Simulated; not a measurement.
# Charge states of Br_i in KBr

A Br interstitial, placed in a void with 8 neighbours (Br_i) in KBr (Fm3̄m), in a supercell of 54 atoms. The total energies were computed with HSE06. Zero on the horizontal axis is the valence edge.

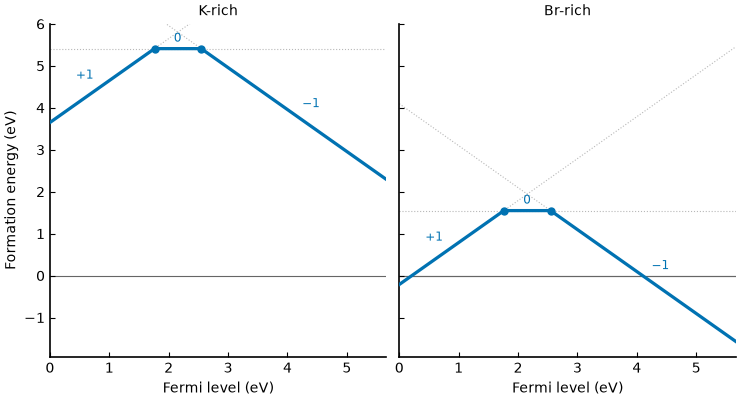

From the valence edge to the conduction edge the lowest charge state goes +1 → 0 → −1. The transition levels are ε(+1/0) = 1.76 eV and ε(0/−1) = 2.55 eV, counted from the valence edge. Going from K-rich to Br-rich conditions lowers all formation energies by 3.86 eV and leaves the transition levels where they are. Dotted lines continue the other charge states. Under Br-rich conditions the energy falls below zero for some positions of the Fermi level, where the crystal would take up the defect by itself. Each limit is set by that element alone; where another compound of these elements is stable, the true range is narrower. Charge states from +1 to −1 were run. Only this site was run; in some charge states another one may be lower. The corrections for finite cell size reach 0.46 eV. The gap is 5.67 eV in HSE06.

Measured cost of this study's runs, whether or not they are used above, all on 4 threads of Arm Neoverse V2, shared host:

| run | level | formula | atoms | charge | k-mesh | cutoff | wall time |
| --- | --- | --- | --- | --- | --- | --- | --- |
| relaxation of atoms, from a saved state | HSE06 | K27Br28 | 55 | -1 | 1×1×1 | 420 eV | 2.6 min |
| relaxation of atoms, from a saved state | HSE06, spin-polarised | K27Br28 | 55 | 0 | 1×1×1 | 420 eV | 13 min |
| relaxation of atoms, from a saved state | HSE06 | K27Br28 | 55 | +1 | 1×1×1 | 420 eV | 4.5 min |
| SCF, from a saved state | HSE06 | K27Br28 | 55 | -1 | 1×1×1 | 420 eV | 8 min |
| SCF and fields at the nuclei, from a saved state | HSE06, spin-polarised | K27Br28 | 55 | 0 | 1×1×1 | 420 eV | 17 min |
| SCF, from a saved state | HSE06 | K27Br28 | 55 | +1 | 1×1×1 | 420 eV | 8 min |
| SCF and bands | HSE06 | KBr | 2 | 0 | 3×3×3 | 420 eV | 3.9 min |
| place-levels (post-processing) | HSE06 | K27Br28 | 55 | 0 | – | – | 0.16 s |

Each time is that of one step. Some steps read the files of earlier runs, which need not all be listed here.
